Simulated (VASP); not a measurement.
# MgO: band edges, masses and strain, part 5 of 7

Aim: the gap of MgO, the masses at its band edges and their response to strain. The start is a computed cell from the Materials Project.

VASP 6.6.1, plane waves and PAW; the level of theory is named at each step.

So far. Step 10 (Bands of the strained cell, strain hydrostatic 0.5 %): The run ends at a pressure of -6.25 GPa.

**13. Strained cell, atoms relaxed, strain along x 0.5 %**

Level of this step: PBEsol; plane waves and PAW (Mg, O) (VASP).

File INCAR:

```
SYSTEM = MgO
PREC = Accurate
ENCUT = 520
EDIFF = 1E-06
NELM = 100
ISMEAR = 0
SIGMA = 0.02
LREAL = .FALSE.
ALGO = Normal
GGA = PS
NBANDS = 10
LORBIT = 11
LWAVE = .FALSE.
LCHARG = .FALSE.
KPAR = 4
IBRION = 2
NSW = 30
ISIF = 2
EDIFFG = -0.003
```

File POSCAR:

```
MgO
1.0
    2.9527110568      0.0000000000      0.0000000000
   -1.4763555284      2.5444007810      0.0000000000
    0.0000000000      0.0000000000      2.6796800000
Mg O
1 1
Direct
    0.0000000000      0.0000000000      0.0000000000
    0.3333333330      0.6666666670      0.5000000000
```

File KPOINTS:

```
Automatic mesh
0
Gamma
10 10 10
0 0 0
```

The projector-augmented-wave data sets are Mg and O (PBE family, release 64).

Run with:

```
$ mpirun -np 4 vasp_std
```

The log of the run:

```text
[... set-up lines as in an earlier step ...]
 entering main loop
       N       E                     dE             d eps       ncg     rms          rms(c)
DAV:   1     0.139309887706E+02    0.13931E+02   -0.45103E+03  4176   0.702E+02
DAV:   2    -0.127793576955E+02   -0.26710E+02   -0.25867E+02  4200   0.137E+02
DAV:   3    -0.133777323691E+02   -0.59837E+00   -0.59792E+00  4412   0.193E+01
DAV:   4    -0.133791825404E+02   -0.14502E-02   -0.14501E-02  4122   0.108E+00
[...]
DAV:  10    -0.118135584996E+02    0.18257E-03   -0.82003E-04  3948   0.239E-01    0.141E-02
DAV:  11    -0.118135577288E+02    0.77081E-06   -0.11701E-05  4054   0.234E-02    0.607E-03
DAV:  12    -0.118135584565E+02   -0.72775E-06   -0.56878E-07  2204   0.680E-03
   1 F= -.11813558E+02 E0= -.11813558E+02  d E =-.118136E+02
[...]
reached required accuracy - stopping structural energy minimisation
```

Wall time 3.6 s (4 MPI ranks of Intel Xeon 6975P-C (Granite Rapids), shared host); peak memory 0.64 GiB; 11 s of CPU time.

Parts of OUTCAR (step 13):

```text
  Total       -0.7277666     -0.5839856     -0.5468277      0.0000000      0.0000000      0.0000000
  in kB      -57.9179689    -46.4754218    -43.5182770      0.0000000      0.0000000      0.0000000
  external PRESSURE =     -49.3038892 kB  Pullay stress =       0.0000000 kB

 POSITION                                       TOTAL-FORCE (eV/Angst)
 -----------------------------------------------------------------------------------
      0.00000      0.00000      0.00000        -0.000000      0.000473      0.000000
     -0.00000      1.69627      1.33984         0.000000     -0.000473      0.000000
 -----------------------------------------------------------------------------------
    total drift:                                0.000002     -0.000517      0.000000

  FREE ENERGIE OF THE ION-ELECTRON SYSTEM (eV)
  ---------------------------------------------------
  free  energy   TOTEN  =       -11.8135584565 eV

  energy  without entropy=      -11.8135584565  energy(sigma->0) =      -11.81355846

[... 2 parts as in an earlier step ...]

[... 2 further parts left out ...]
[key lines of the parts left out:]
E-fermi :   3.2401
```

No atom moved by 0.005 Å in the relaxation.

**14. Bands of the strained cell, strain along x 0.5 %**

INCAR, as its differences from that of step 13:

```diff
@@ -10,3 +10,3 @@
 GGA = PS
-NBANDS = 10
+NBANDS = 16
 LORBIT = 11
@@ -15,5 +15,2 @@
 KPAR = 4
-IBRION = 2
-NSW = 30
 ISIF = 2
-EDIFFG = -0.003
```

POSCAR is that of step 13.

KPOINTS is that of step 13.

File KPOINTS_OPT:

```
Line mode
16
Line-mode
Reciprocal
  0.00000000   0.00000000   0.00000000 GAMMA
  0.66833750  -0.33416875   0.00000000 X

  0.66833750  -0.33416875   0.00000000 X
  0.50000000   0.00000000   0.00000000 S

  0.50000000   0.00000000   0.00000000 S
  0.50000000   0.00000000   0.50000000 R

  0.50000000   0.00000000   0.50000000 R
  0.66833750  -0.33416875   0.50000000 A

  0.66833750  -0.33416875   0.50000000 A
  0.00000000   0.00000000   0.50000000 Z

  0.00000000   0.00000000   0.50000000 Z
  0.00000000   0.00000000   0.00000000 GAMMA

  0.00000000   0.00000000   0.00000000 GAMMA
  0.00000000   0.50000000   0.00000000 Y

  0.00000000   0.50000000   0.00000000 Y
  0.33166250   0.33416875   0.00000000 X1

  0.33166250   0.33416875   0.00000000 X1
  0.33166250   0.33416875   0.50000000 A1

  0.33166250   0.33416875   0.50000000 A1
  0.00000000   0.50000000   0.50000000 T

  0.00000000   0.50000000   0.50000000 T
  0.00000000   0.50000000   0.00000000 Y

  0.00000000   0.00000000   0.50000000 Z
  0.00000000   0.50000000   0.50000000 T
```

Run with:

```
$ mpirun -np 4 vasp_std
```

The log of the run:

```text
[... set-up lines as in an earlier step ...]
 entering main loop
       N       E                     dE             d eps       ncg     rms          rms(c)
DAV:   1     0.162102004773E+02    0.16210E+02   -0.41580E+03  6568   0.438E+02
DAV:   2    -0.127714522002E+02   -0.28982E+02   -0.28176E+02  7960   0.114E+02
DAV:   3    -0.133777253400E+02   -0.60627E+00   -0.60603E+00  7408   0.133E+01
DAV:   4    -0.133791830629E+02   -0.14577E-02   -0.14577E-02  7800   0.726E-01
[...]
DAV:  10    -0.118135577758E+02    0.21296E-03   -0.59412E-04  7304   0.150E-01    0.126E-02
DAV:  11    -0.118135577694E+02    0.63689E-08   -0.16616E-05  7480   0.180E-02    0.333E-03
DAV:  12    -0.118135585321E+02   -0.76268E-06   -0.47494E-07  5288   0.408E-03
   1 F= -.11813559E+02 E0= -.11813559E+02  d E =-.280479E-17
 Start KPOINTS_OPT (optional k-point list driver)
k-point batch [1-186\192]
       N       E                     dE             ncg
DAV:   1     0.140504094462E+04   -0.58109E+05     6552
DAV:   2    -0.366512119148E+04   -0.50702E+04     8184
DAV:   3    -0.377554852111E+04   -0.11043E+03     7240
DAV:   4    -0.377581242248E+04   -0.26390E+00     7744
DAV:   5    -0.377581329745E+04   -0.87497E-03     7416
DAV:   6    -0.377581330093E+04   -0.34812E-05     7264
DAV:   7    -0.377581330099E+04   -0.57613E-07     5768
k-point batch [187-192\192]
       N       E                     dE             ncg
DAV:   1     0.578941264462E+05   -0.25397E+04      208
DAV:   2     0.577313418055E+05   -0.16278E+03      256
DAV:   3     0.577282355711E+05   -0.31062E+01      264
DAV:   4     0.577282287790E+05   -0.67921E-02      256
DAV:   5     0.577282287566E+05   -0.22337E-04      256
DAV:   6     0.577282287566E+05   -0.83426E-07      240
```

The job ended after 7.4 s (4 MPI ranks; peak memory 0.82 GiB; 26 s of CPU time).

Parts of OUTCAR (step 14):

```text
  Total       -0.7295427     -0.5857842     -0.5487361      0.0000000      0.0000000      0.0000000
  in kB      -58.0593120    -46.6185601    -43.6701512      0.0000000      0.0000000      0.0000000
  external PRESSURE =     -49.4493411 kB  Pullay stress =       0.0000000 kB

 POSITION                                       TOTAL-FORCE (eV/Angst)
 -----------------------------------------------------------------------------------
      0.00000      0.00000      0.00000        -0.000000      0.000484      0.000000
     -0.00000      1.69627      1.33984         0.000000     -0.000484      0.000000
 -----------------------------------------------------------------------------------
    total drift:                                0.000002     -0.000533      0.000000

  FREE ENERGIE OF THE ION-ELECTRON SYSTEM (eV)
  ---------------------------------------------------
  free  energy   TOTEN  =       -11.8135585321 eV

  energy  without entropy=      -11.8135585321  energy(sigma->0) =      -11.81355853

[... 2 parts as in an earlier step ...]

[... 1 further part left out ...]
[key lines of the parts left out:]
E-fermi :   3.2685
```

Electronic bands along the path, in eV, zero at the valence-band top; v1 is the highest filled band, c1 the lowest empty one:

```
    point     v3     v2     v1    c1     c2
        Γ  -0.65  -0.62  -0.40  2.87  11.67
        X  -3.74  -3.73   0.00  8.29  11.12
        S  -4.95  -1.34  -0.05  6.43  10.38
        R  -3.76  -3.39  -0.84  5.66  11.23
        A  -3.55  -2.53  -2.50  6.19  10.37
        Z  -5.39  -0.13  -0.11  8.08   8.89
        Γ  -0.65  -0.62  -0.40  2.87  11.67
        Y  -4.93  -1.38  -0.04  6.39  10.42
       X1  -3.74  -3.73   0.00  8.29  11.12
       A1  -3.55  -2.53  -2.50  6.19  10.37
        T  -3.74  -3.39  -0.87  5.70  11.15
        Y  -4.93  -1.38  -0.04  6.39  10.42
jump to Z  -5.39  -0.13  -0.11  8.08   8.89
        T  -3.74  -3.39  -0.87  5.70  11.15
```

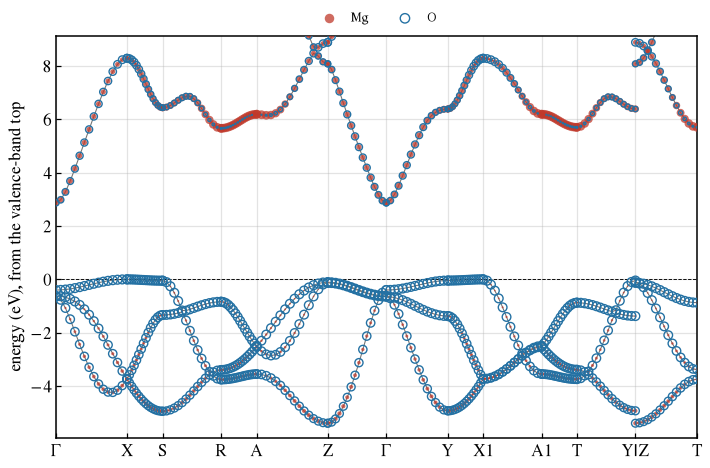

Electronic bands along the path; dots are coloured as in the legend, and their area grows with the weight.

Between step 6 and this run (strain along x 0.5 %) the value for the least gap on mesh and path moves from 2.92 eV to 2.87 eV.

**15. Strained cell, atoms relaxed**

INCAR, as its differences from that of step 14:

```diff
@@ -10,3 +10,3 @@
 GGA = PS
-NBANDS = 16
+NBANDS = 10
 LORBIT = 11
@@ -15,2 +15,5 @@
 KPAR = 4
+IBRION = 2
+NSW = 30
 ISIF = 2
+EDIFFG = -0.003
```

File POSCAR:

```
MgO
1.0
    2.9380209520      0.0000000000      0.0000000000
   -1.4690104760      2.5316787771      0.0000000000
    0.0000000000      0.0000000000      2.6796800000
Mg O
1 1
Direct
    0.0000000000      0.0000000000      0.0000000000
    0.3333333330      0.6666666670      0.5000000000
```

KPOINTS is that of step 14.

Run with:

```
$ mpirun -np 4 vasp_std
```

The log of the run:

```text
[... set-up lines as in an earlier step ...]
 entering main loop
       N       E                     dE             d eps       ncg     rms          rms(c)
DAV:   1     0.126956972934E+02    0.12696E+02   -0.46005E+03  4352   0.703E+02
DAV:   2    -0.128074221480E+02   -0.25503E+02   -0.24792E+02  4136   0.136E+02
DAV:   3    -0.133832106773E+02   -0.57579E+00   -0.57540E+00  4452   0.185E+01
DAV:   4    -0.133846243012E+02   -0.14136E-02   -0.14136E-02  4112   0.103E+00
[...]
DAV:  10    -0.118186542913E+02    0.15739E-03   -0.72516E-04  3950   0.227E-01    0.140E-02
DAV:  11    -0.118186533026E+02    0.98872E-06   -0.11069E-05  4050   0.227E-02    0.580E-03
DAV:  12    -0.118186539454E+02   -0.64280E-06   -0.56406E-07  2180   0.674E-03
   1 F= -.11818654E+02 E0= -.11818654E+02  d E =-.118187E+02
[...]
reached required accuracy - stopping structural energy minimisation
```

It took 3.6 s on 4 MPI ranks; peak memory 0.63 GiB; 11 s of CPU time.

OUTCAR, selected parts (step 15):

```text
  Total       -0.4791075     -0.3327542     -0.5836924      0.0000000      0.0000000      0.0000000
  in kB      -38.5120951    -26.7477816    -46.9189417      0.0000000      0.0000000      0.0000000
  external PRESSURE =     -37.3929395 kB  Pullay stress =       0.0000000 kB

 POSITION                                       TOTAL-FORCE (eV/Angst)
 -----------------------------------------------------------------------------------
      0.00000      0.00000      0.00000        -0.000000     -0.000245      0.000000
     -0.00000      1.68779      1.33984         0.000000      0.000245      0.000000
 -----------------------------------------------------------------------------------
    total drift:                                0.000002      0.000004      0.000000

  FREE ENERGIE OF THE ION-ELECTRON SYSTEM (eV)
  ---------------------------------------------------
  free  energy   TOTEN  =       -11.8186539454 eV

  energy  without entropy=      -11.8186539454  energy(sigma->0) =      -11.81865395

[... 2 parts as in an earlier step ...]

[... 2 further parts left out ...]
[key lines of the parts left out:]
E-fermi :   3.3336
```

**16. Bands of the strained cell**

INCAR, as its differences from that of step 15:

```diff
@@ -10,3 +10,3 @@
 GGA = PS
-NBANDS = 10
+NBANDS = 16
 LORBIT = 11
@@ -15,5 +15,2 @@
 KPAR = 4
-IBRION = 2
-NSW = 30
 ISIF = 2
-EDIFFG = -0.003
```

POSCAR is that of step 15.

KPOINTS is that of step 15.

File KPOINTS_OPT:

```
Line mode
16
Line-mode
Reciprocal
  0.00000000   0.00000000   0.00000000 GAMMA
  0.66834592  -0.33417296   0.00000000 X

  0.66834592  -0.33417296   0.00000000 X
  0.50000000   0.00000000   0.00000000 S

  0.50000000   0.00000000   0.00000000 S
  0.50000000   0.00000000   0.50000000 R

  0.50000000   0.00000000   0.50000000 R
  0.66834592  -0.33417296   0.50000000 A

  0.66834592  -0.33417296   0.50000000 A
  0.00000000   0.00000000   0.50000000 Z

  0.00000000   0.00000000   0.50000000 Z
  0.00000000   0.00000000   0.00000000 GAMMA

  0.00000000   0.00000000   0.00000000 GAMMA
  0.00000000   0.50000000   0.00000000 Y

  0.00000000   0.50000000   0.00000000 Y
  0.33165408   0.33417296   0.00000000 X1

  0.33165408   0.33417296   0.00000000 X1
  0.33165408   0.33417296   0.50000000 A1

  0.33165408   0.33417296   0.50000000 A1
  0.00000000   0.50000000   0.50000000 T

  0.00000000   0.50000000   0.50000000 T
  0.00000000   0.50000000   0.00000000 Y

  0.00000000   0.00000000   0.50000000 Z
  0.00000000   0.50000000   0.50000000 T
```

Run with:

```
$ mpirun -np 4 vasp_std
```

The log of the run:

```text
[... set-up lines as in an earlier step ...]
 entering main loop
       N       E                     dE             d eps       ncg     rms          rms(c)
DAV:   1     0.154955355765E+02    0.15496E+02   -0.42309E+03  6640   0.442E+02
DAV:   2    -0.128108204553E+02   -0.28306E+02   -0.27562E+02  8024   0.113E+02
DAV:   3    -0.133833157550E+02   -0.57250E+00   -0.57228E+00  7184   0.129E+01
DAV:   4    -0.133846250967E+02   -0.13093E-02   -0.13093E-02  8032   0.697E-01
[...]
DAV:  10    -0.118186532742E+02    0.20023E-03   -0.56648E-04  7288   0.146E-01    0.124E-02
DAV:  11    -0.118186533287E+02   -0.54499E-07   -0.16429E-05  7496   0.180E-02    0.325E-03
DAV:  12    -0.118186540064E+02   -0.67766E-06   -0.37650E-07  5160   0.373E-03
   1 F= -.11818654E+02 E0= -.11818654E+02  d E =-.146080E-62
 Start KPOINTS_OPT (optional k-point list driver)
k-point batch [1-186\192]
       N       E                     dE             ncg
DAV:   1     0.169885952264E+04   -0.56499E+05     6376
DAV:   2    -0.357791116768E+04   -0.52768E+04     8152
DAV:   3    -0.369614240555E+04   -0.11823E+03     7288
DAV:   4    -0.369641879336E+04   -0.27639E+00     7800
DAV:   5    -0.369641969470E+04   -0.90134E-03     7464
DAV:   6    -0.369641969823E+04   -0.35255E-05     7312
DAV:   7    -0.369641969829E+04   -0.61098E-07     5760
k-point batch [187-192\192]
       N       E                     dE             ncg
DAV:   1     0.594718460652E+05   -0.21806E+04      208
DAV:   2     0.593093955180E+05   -0.16245E+03      288
DAV:   3     0.593064389003E+05   -0.29566E+01      232
DAV:   4     0.593064317260E+05   -0.71742E-02      280
DAV:   5     0.593064317011E+05   -0.24908E-04      248
DAV:   6     0.593064317010E+05   -0.10013E-06      256
```

It took 7.6 s on 4 MPI ranks; peak memory 0.82 GiB; 26 s of CPU time.

OUTCAR, selected parts (step 16):

```text
  Total       -0.4807365     -0.3344056     -0.5854492      0.0000000      0.0000000      0.0000000
  in kB      -38.6430374    -26.8805256    -47.0601533      0.0000000      0.0000000      0.0000000
  external PRESSURE =     -37.5279055 kB  Pullay stress =       0.0000000 kB

 POSITION                                       TOTAL-FORCE (eV/Angst)
 -----------------------------------------------------------------------------------
      0.00000      0.00000      0.00000        -0.000000     -0.000231      0.000000
     -0.00000      1.68779      1.33984         0.000000      0.000231      0.000000
 -----------------------------------------------------------------------------------
    total drift:                                0.000002     -0.000018      0.000000

  FREE ENERGIE OF THE ION-ELECTRON SYSTEM (eV)
  ---------------------------------------------------
  free  energy   TOTEN  =       -11.8186540064 eV

  energy  without entropy=      -11.8186540064  energy(sigma->0) =      -11.81865401

[... 2 parts as in an earlier step ...]

[... 1 further part left out ...]
[key lines of the parts left out:]
E-fermi :   3.4302
```

The run ends at a pressure of -3.75 GPa, with forces up to 2.3e-4 eV/Å.

**17. Strained cell, atoms relaxed**

INCAR, as its differences from that of step 16:

```diff
@@ -10,3 +10,3 @@
 GGA = PS
-NBANDS = 16
+NBANDS = 10
 LORBIT = 11
@@ -15,2 +15,5 @@
 KPAR = 4
+IBRION = 2
+NSW = 30
 ISIF = 2
+EDIFFG = -0.003
```

File POSCAR:

```
MgO
1.0
    2.9380209520      0.0000000000      0.0000000000
   -1.4690104760      2.5571227849      0.0000000000
    0.0000000000      0.0000000000      2.6796800000
Mg O
1 1
Direct
    0.0000000000      0.0000000000      0.0000000000
    0.3333333330      0.6666666670      0.5000000000
```

KPOINTS is that of step 16.

Run with:

```
$ mpirun -np 4 vasp_std
```

The log of the run:

```text
[... set-up lines as in an earlier step ...]
 entering main loop
       N       E                     dE             d eps       ncg     rms          rms(c)
DAV:   1     0.128432984393E+02    0.12843E+02   -0.45449E+03  4280   0.701E+02
DAV:   2    -0.127947211142E+02   -0.25638E+02   -0.25017E+02  4190   0.136E+02
DAV:   3    -0.133777597592E+02   -0.58304E+00   -0.58256E+00  4446   0.189E+01
DAV:   4    -0.133791834806E+02   -0.14237E-02   -0.14237E-02  4140   0.106E+00
[...]
DAV:  10    -0.118135588972E+02    0.17763E-03   -0.79825E-04  3940   0.237E-01    0.143E-02
DAV:  11    -0.118135580508E+02    0.84637E-06   -0.11483E-05  4078   0.231E-02    0.610E-03
DAV:  12    -0.118135587728E+02   -0.72196E-06   -0.57843E-07  2202   0.683E-03
   1 F= -.11813559E+02 E0= -.11813559E+02  d E =-.118136E+02
[...]
reached required accuracy - stopping structural energy minimisation
```

Elapsed: 3.4 s, on 4 MPI ranks; peak memory 0.65 GiB.

From OUTCAR (step 17):

```text
  Total       -0.5830595     -0.7286419     -0.5468116      0.0000000      0.0000000      0.0000000
  in kB      -46.4017210    -57.9876224    -43.5169983      0.0000000      0.0000000      0.0000000
  external PRESSURE =     -49.3021139 kB  Pullay stress =       0.0000000 kB

 POSITION                                       TOTAL-FORCE (eV/Angst)
 -----------------------------------------------------------------------------------
      0.00000      0.00000      0.00000         0.000000     -0.000808      0.000000
     -0.00000      1.70475      1.33984         0.000000      0.000808      0.000000
 -----------------------------------------------------------------------------------
    total drift:                                0.000002      0.000486     -0.000000

  FREE ENERGIE OF THE ION-ELECTRON SYSTEM (eV)
  ---------------------------------------------------
  free  energy   TOTEN  =       -11.8135587728 eV

  energy  without entropy=      -11.8135587728  energy(sigma->0) =      -11.81355877

[... 2 parts as in an earlier step ...]

[... 2 further parts left out ...]
[key lines of the parts left out:]
E-fermi :   3.2458
```

(Continued in part 6 of 7.)

[Lines on the potential files, build, host, timing and source positions are cut from VASP's logs without a mark.]

[Logs are printed without paths, hosts, clocks, repeated set-up lines and the standing remarks that a program may print on its own settings, such as how far it seeks lower states.]

[Hosts, paths, dates, database ids (printed as entryN), source tags and the programs' standing remarks are cut or masked in the printed files.]

[In band tables of VASP the shares of atoms and orbitals are scaled to a sum of 1 inside the atoms' spheres.]
